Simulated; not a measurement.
# How the magnetic order of Fe melts

Iron-alpha (Fe) in the cubic space group Im3̄m, with a = 2.866 Å. Classical Heisenberg spins (512 of them), simulated by Monte Carlo with exchange couplings computed with PBEsol.

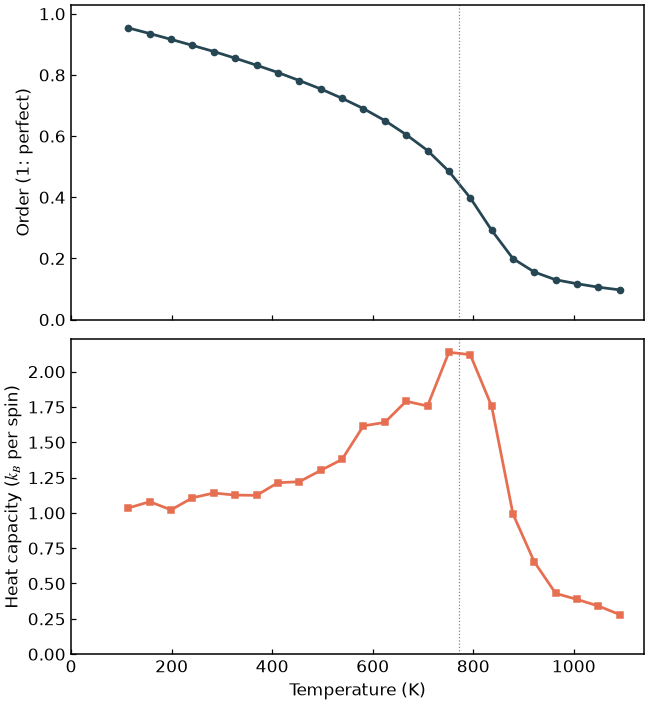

The heat capacity peaks near 772 K, where the ferromagnetic order breaks down. Mean-field theory with the same couplings puts the transition at 1033 K, about 30 % higher, because it leaves out the fluctuations of neighbouring spins. The measured transition lies at 1043 K. Above the peak a little order remains because the simulated piece of crystal is finite, and the scatter of the points is statistical. Towards low temperature the heat capacity tends to one k_B per spin, not to zero: the spins are classical vectors.

Measured cost: 4.1 min on 4 threads of Arm Neoverse V2, shared host (SCF, exchange couplings and bands, from a saved state, PBEsol, spin-polarised, Fe, 1 atom, k-mesh 22×22×22, cutoff 420 eV). The earlier runs whose files it reads are not counted.
